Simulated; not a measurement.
# BeBH (singlet): wave-function methods side by side at distance B1–Be2 = 5.507 Å, cc-pVDZ

How much of the correlation energy of BeBH (singlet) does each wave-function method recover here?

Computed with an electronic-structure code, Gaussian basis. Level: cc-pVDZ, core rule «outside noble gas», up to 2 orbitals frozen.

Plan: UHF; CCSD(T) on RHF; CCSD(T) on UHF; BCCD(T) on RHF; CISD; CCSDT(Q) on RHF; CCSDT(Q) on UHF; CASSCF and MRCISD+Q, 2 electrons in 2 orbitals; CASSCF and NEVPT2, 2 electrons in 2 orbitals; Full CI; Full CI in the symmetry of the determinant.

52 further runs of the same task are left out: 33 for a known fault of the program, 13 that didn't finish, 6 set aside as unsound or not needed. Runs told in other sessions of the task aren't counted.

### Step 1. The geometry

The geometry derives from a PBE0/def2-TZVP stationary point (not a proven minimum). One bond is set to the value named and the two fragments are kept rigid.

3 atoms, charge 0, spin multiplicity 1.

Atoms are counted from 1 here; the program's logs count them from 0.

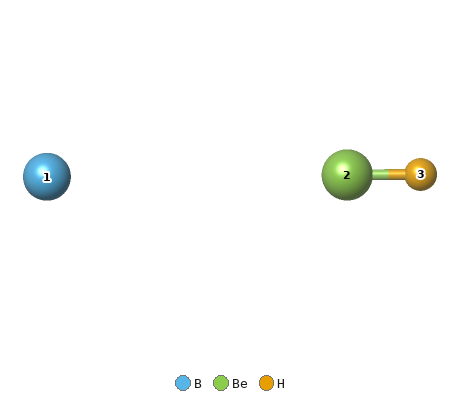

The geometry (boron blue, beryllium green, hydrogen amber); atoms are numbered from 1 in the order of the file.

Geometry (Å):

```
B     0.00000    0.00000    4.11956
Be    0.00000    0.00000   -1.38744
H     0.00000    0.00000   -2.73212
```

In the tables R marks a restricted determinant and U an unrestricted one; 'pair' is the active space of 2 electrons in 2 orbitals; energies count from the table's Hartree-Fock row.

### Step 2. UHF

in.yaml

```yaml
crystal:
  periodic: [false, false, false]
  atoms:
    - {symbol: B, position_ang: [0.000000, 0.000000, 4.119560]}
    - {symbol: Be, position_ang: [0.000000, 0.000000, -1.387440]}
    - {symbol: H, position_ang: [0.000000, 0.000000, -2.732119]}
basis:
  gaussian: {orbitals: cc-pVDZ}
magnetization: {spin_polarized: true, initial_magnetization: 0}
hamiltonian: {xc: hf}
output: {orbitals: {seedname: orbitals}}
```

On the command line:

```console
$ dft run in.yaml --threads 1 --pin off --events-out ev --progress --plain --max-ram 2393MiB
```

Output:

```text
Functional definition: HF
  name "HF"
  cite "Fock, Z. Phys. 61, 126 (1930) doi:10.1007/BF01340294"
  parent pbe
  exchange = exact_x
  correlation = 0
307 factors; integrals over basis functions are off by at most 9.0e-4 eV
mean field evaluation 1: about -1072.6870 eV, gradient 8.5e0 eV
mean field evaluation 2: about -1072.7253 eV, gradient 8.5e0 eV
mean field evaluation 4: about -1070.5650 eV, gradient 1.1e1 eV
mean field evaluation 8: about -1076.1655 eV, gradient 2.1e0 eV
mean field evaluation 16: about -1076.8568 eV, gradient 3.6e0 eV
mean field evaluation 32: about -1079.7455 eV, gradient 2.6e-3 eV
mean field evaluation 64: about -1075.0567 eV, gradient 5.1e0 eV
mean field evaluation 96: about -1079.4342 eV, gradient 1.9e0 eV
mean field evaluation 128: about -1079.6619 eV, gradient 7.9e-1 eV
mean field evaluation 160: about -1072.6754 eV, gradient 7.4e0 eV
mean field evaluation 192: about -1079.7424 eV, gradient 8.3e-2 eV
mean field evaluation 224: about -1073.4149 eV, gradient 4.1e0 eV
mean field evaluation 256: about -1073.2924 eV, gradient 7.0e0 eV
mean field -1079.74553904 eV, -39.6799166819 hartree, gradient 2.0e-6 eV, S^2 1.009455; 8 other end points of the search recorded, 0 dependent functions left out
reference -1079.74553904 eV, -39.6799166819 hartree; 5, 5 occupied and 28, 28 virtual orbitals, 307 factors
Total energy: -1079.74553904 eV, -39.6799166819 hartree
```

Run time: 0.6 s. Hardware: 1 thread of Intel Xeon at 2.60GHz, shared host.

From the report: ⟨S²⟩ of the determinant 1.009 (pure singlet: 0.00). The determinant of HF (⟨S²⟩ 1.01) is far from a pure spin state, so its energy mixes those of several spin states; that is harmless only where they are near-degenerate.

The unrestricted solution breaks the spin symmetry, so the restricted determinant is unstable here.

### Step 3. CCSD(T) on RHF

Edit in.yaml of step 2 so:

```diff
@@ -8,4 +8,3 @@
   gaussian: {orbitals: cc-pVDZ}
-magnetization: {spin_polarized: true, initial_magnetization: 0}
-hamiltonian: {xc: hf}
-output: {orbitals: {seedname: orbitals}}
+magnetization: {spin_polarized: false}
+correlation: {method: ccsd_t, electrons: outside_noble_gas}
```

The command is unchanged.

Output, cut to the lines that bear on the results:

```text
Functional definition: HF
  name "HF"
  cite "Fock, Z. Phys. 61, 126 (1930) doi:10.1007/BF01340294"
  parent pbe
[...]
307 factors; integrals over basis functions are off by at most 9.0e-4 eV
[...]
mean field -1076.28100440 eV, -39.5525973824 hartree, gradient 2.6e-6 eV, S^2 0.000000; 6 other end points of the search recorded, 0 dependent functions left out; unrestricted orbitals would lower it
[...]
determinant -1076.28100440 eV, -39.5525973824 hartree, with singles and doubles -1081.37071896 eV, -39.7396409425 hartree
determinant -1075.38269927 eV, -39.5195852777 hartree, with singles and doubles -1081.03395174 eV, -39.7272649754 hartree
determinant -1076.28100440 eV, -39.5525973824 hartree, with singles and doubles -1082.00021607 eV, -39.7627745344 hartree
determinant -1075.38269927 eV, -39.5195852777 hartree, with singles and doubles -1081.94905787 eV, -39.7608945055 hartree
unrestricted determinant -1079.74553904 eV, -39.6799166819 hartree, S^2 1.0095
2 core orbitals not correlated: weight in the atoms' cores, before any rotation towards them, 1.000 or more for the frozen orbitals, at most 0.000 for the correlated occupied ones
reference -1076.28100440 eV, -39.5525973824 hartree; 3, 3 occupied and 28, 28 virtual orbitals, 307 factors
second order -3.96013388 eV of doubles, -0.00000000 eV of singles
cycle   1  -3.48585400 eV  change    -1.1e0 eV  update   1.6e-1
[...]
cycle  19  -5.71920917 eV  change   -6.0e-7 eV  update   9.5e-7
perturbative correction -0.56127426 eV, -0.0206264487 hartree
WARN: these amplitudes may be one of several solutions (largest doubles amplitude 0.83, level shift 6.57 eV)
Total energy: -1082.56148783 eV, -39.7834008913 hartree
```

Run time: 1.3 s. Hardware: 1 thread of Intel Xeon at 2.60GHz, shared host.

From the report: correlation -6.2805 eV; T1 0.076; largest double amplitude 0.83. The report flags that the cluster equations may have other roots.

### Step 4. CCSD(T) on UHF

Edit in.yaml of step 3 so:

```diff
@@ -8,3 +8,3 @@
   gaussian: {orbitals: cc-pVDZ}
-magnetization: {spin_polarized: false}
+magnetization: {spin_polarized: true, initial_magnetization: 0}
 correlation: {method: ccsd_t, electrons: outside_noble_gas}
```

The command is unchanged.

Output, cut to the lines that bear on the results:

```text
Functional definition: HF
  name "HF"
  cite "Fock, Z. Phys. 61, 126 (1930) doi:10.1007/BF01340294"
  parent pbe
[...]
307 factors; integrals over basis functions are off by at most 9.0e-4 eV
[...]
mean field -1079.74553904 eV, -39.6799166819 hartree, gradient 3.1e-9 eV, S^2 1.009455; 29 other end points of the search recorded, 0 dependent functions left out
determinant -1079.74553904 eV, -39.6799166819 hartree, with singles and doubles -1082.37739725 eV, -39.7766356871 hartree
determinant -1079.73435913 eV, -39.6795058279 hartree, with singles and doubles -1082.36851681 eV, -39.7763093369 hartree
determinant -1077.12213000 eV, -39.5835081780 hartree, with singles and doubles -1079.83804254 eV, -39.6833161227 hartree
determinant -1077.08920153 eV, -39.5822980790 hartree, with singles and doubles -1079.80477037 eV, -39.6820933932 hartree
[...]
determinant -1074.48790269 eV, -39.4867021099 hartree, with singles and doubles -1078.52540801 eV, -39.6350776935 hartree
determinant -1079.74553904 eV, -39.6799166819 hartree, with singles and doubles -1082.37958147 eV, -39.7767159557 hartree
determinant -1079.73435913 eV, -39.6795058279 hartree, with singles and doubles -1082.37049747 eV, -39.7763821249 hartree
determinant -1076.28100440 eV, -39.5525973824 hartree, with singles and doubles -1081.37071848 eV, -39.7396409249 hartree
2 core orbitals not correlated: weight in the atoms' cores, before any rotation towards them, 1.000 or more for the frozen orbitals, at most 0.000 for the correlated occupied ones
reference -1079.74553904 eV, -39.6799166819 hartree; 3, 3 occupied and 28, 28 virtual orbitals, 307 factors
second order -1.74348961 eV of doubles, -0.00000000 eV of singles
cycle   1  -2.63404248 eV  change   -5.1e-8 eV  update   7.0e-6
perturbative correction -0.03271579 eV, -0.0012022831 hartree
Total energy: -1082.41229731 eV, -39.7779182408 hartree
```

Wall time 3.9 s (1 thread of Intel Xeon at 2.60GHz, shared host).

From the report: ⟨S²⟩ of the determinant 1.009 (pure singlet: 0.00); correlation -2.6668 eV; T1 0.013; largest double amplitude 0.13. The determinant of CCSD(T) (⟨S²⟩ 1.01) is far from a pure spin state, so its energy mixes those of several spin states; high orders of coupled cluster remove much of that, low ones don't.

### Step 5. BCCD(T) on RHF

Edit in.yaml of step 4 so:

```diff
@@ -8,3 +8,3 @@
   gaussian: {orbitals: cc-pVDZ}
-magnetization: {spin_polarized: true, initial_magnetization: 0}
-correlation: {method: ccsd_t, electrons: outside_noble_gas}
+magnetization: {spin_polarized: false}
+correlation: {method: bccd_t, electrons: outside_noble_gas}
```

The command is unchanged.

Output, cut to the lines that bear on the results:

```text
Functional definition: HF
  name "HF"
  cite "Fock, Z. Phys. 61, 126 (1930) doi:10.1007/BF01340294"
  parent pbe
[...]
307 factors; integrals over basis functions are off by at most 9.0e-4 eV
[...]
mean field -1076.28100440 eV, -39.5525973824 hartree, gradient 2.6e-6 eV, S^2 0.000000; 6 other end points of the search recorded, 0 dependent functions left out; unrestricted orbitals would lower it
[...]
determinant -1076.28100440 eV, -39.5525973824 hartree, with singles and doubles -1081.37071896 eV, -39.7396409425 hartree
determinant -1075.38269927 eV, -39.5195852777 hartree, with singles and doubles -1081.03395174 eV, -39.7272649754 hartree
determinant -1076.28100440 eV, -39.5525973824 hartree, with singles and doubles -1082.00021607 eV, -39.7627745344 hartree
determinant -1075.38269927 eV, -39.5195852777 hartree, with singles and doubles -1081.94905787 eV, -39.7608945055 hartree
unrestricted determinant -1079.74553904 eV, -39.6799166819 hartree, S^2 1.0095
2 core orbitals not correlated: weight in the atoms' cores, before any rotation towards them, 1.000 or more for the frozen orbitals, at most 0.000 for the correlated occupied ones
reference -1076.28100440 eV, -39.5525973824 hartree; 3, 3 occupied and 28, 28 virtual orbitals, 307 factors
second order -3.96013388 eV of doubles, -0.00000000 eV of singles
cycle   1  -5.78561917 eV  change   -6.6e-2 eV  update   1.1e-1
[...]
cycle  15  -5.71735430 eV  change    2.9e-6 eV  update   9.3e-7
perturbative correction -0.51761726 eV, -0.0190220833 hartree
WARN: these amplitudes may be one of several solutions (largest doubles amplitude 0.81, level shift 6.57 eV)
Total energy: -1082.51597596 eV, -39.7817283608 hartree
```

Run time: 1.4 s. Hardware: 1 thread of Intel Xeon at 2.60GHz, shared host.

From the report: correlation -6.2350 eV; largest double amplitude 0.81. The report flags that the cluster equations may have other roots.

### Step 6. CISD

Edit in.yaml of step 5 so:

```diff
@@ -8,3 +8,2 @@
   gaussian: {orbitals: cc-pVDZ}
-magnetization: {spin_polarized: false}
-correlation: {method: bccd_t, electrons: outside_noble_gas}
+correlation: {active_space: {ras: {orbitals: [3, 0, 28], electrons: 6, max_holes: 2, max_particles: 2}, fixed_orbitals: true}}
```

Same command.

Output:

```text
Functional definition: HF
  name "HF"
  cite "Fock, Z. Phys. 61, 126 (1930) doi:10.1007/BF01340294"
  parent pbe
  exchange = exact_x
  correlation = 0
307 factors; integrals over basis functions are off by at most 9.0e-4 eV
mean field evaluation 1: about -1072.6870 eV, gradient 1.2e1 eV
mean field evaluation 2: about -1072.7253 eV, gradient 1.2e1 eV
mean field evaluation 4: about -1070.5650 eV, gradient 1.5e1 eV
mean field evaluation 8: about -1076.2760 eV, gradient 6.3e-1 eV
mean field evaluation 16: about -1075.3840 eV, gradient 2.6e-1 eV
mean field evaluation 32: about -1075.3026 eV, gradient 4.5e0 eV
mean field evaluation 64: about -1076.2808 eV, gradient 6.3e-2 eV
mean field -1076.28100440 eV, -39.5525973824 hartree, gradient 2.6e-6 eV, S^2 0.000000; 5 other end points of the search recorded, 0 dependent functions left out
reference -1076.28100440 eV, -39.5525973824 hartree; 5, 5 occupied and 28, 28 virtual orbitals, 307 factors
state -1081.19405622 eV, -39.7331487066 hartree
Total energy: -1081.19405622 eV, -39.7331487066 hartree
```

Wall time 0.63 s (1 thread of Intel Xeon at 2.60GHz, shared host).

From the report: 2,941 determinants.

### Step 7. CCSDT(Q) on RHF

Edit in.yaml of step 6 so:

```diff
@@ -8,2 +8,3 @@
   gaussian: {orbitals: cc-pVDZ}
-correlation: {active_space: {ras: {orbitals: [3, 0, 28], electrons: 6, max_holes: 2, max_particles: 2}, fixed_orbitals: true}}
+magnetization: {spin_polarized: false}
+correlation: {method: ccsdt_q, electrons: outside_noble_gas}
```

The command is unchanged.

Output, cut to the lines that bear on the results:

```text
Functional definition: HF
  name "HF"
  cite "Fock, Z. Phys. 61, 126 (1930) doi:10.1007/BF01340294"
  parent pbe
[...]
553 factors; integrals over basis functions are off by at most 1.6e-7 eV
[...]
mean field -1076.28095651 eV, -39.5525956222 hartree, gradient 2.3e-6 eV, S^2 0.000000; 6 other end points of the search recorded, 0 dependent functions left out; unrestricted orbitals would lower it
[...]
determinant -1076.28095651 eV, -39.5525956222 hartree, with singles and doubles -1081.37074751 eV, -39.7396419917 hartree
determinant -1075.38269174 eV, -39.5195850009 hartree, with singles and doubles -1081.03401071 eV, -39.7272671425 hartree
determinant -1076.28095651 eV, -39.5525956222 hartree, with singles and doubles -1082.00027318 eV, -39.7627766332 hartree
determinant -1075.38269174 eV, -39.5195850009 hartree, with singles and doubles -1081.94911335 eV, -39.7608965442 hartree
unrestricted determinant -1079.74559478 eV, -39.6799187304 hartree, S^2 1.0095
2 core orbitals not correlated: weight in the atoms' cores, before any rotation towards them, 1.000 or more for the frozen orbitals, at most 0.000 for the correlated occupied ones
reference -1076.28095651 eV, -39.5525956222 hartree; 3, 3 occupied and 28, 28 virtual orbitals, 553 factors
second order -3.96032939 eV of doubles, -0.00000000 eV of singles
cycle   1  -3.48590317 eV  change    -1.1e0 eV  update   1.6e-1
[...]
cycle  26  -6.13635347 eV  change    3.7e-8 eV  update   1.1e-7
perturbative correction -0.00133070 eV, -0.0000489023 hartree
WARN: these amplitudes may be one of several solutions (largest doubles amplitude 0.92, level shift 6.57 eV)
Total energy: -1082.41864068 eV, -39.7781513552 hartree
```

It took 2.6 s on 1 thread of Intel Xeon at 2.60GHz, shared host.

From the report: correlation -6.1377 eV; T1 0.076; largest double amplitude 0.92. The report flags that the cluster equations may have other roots.

(Part 1 of 2 ends here.)
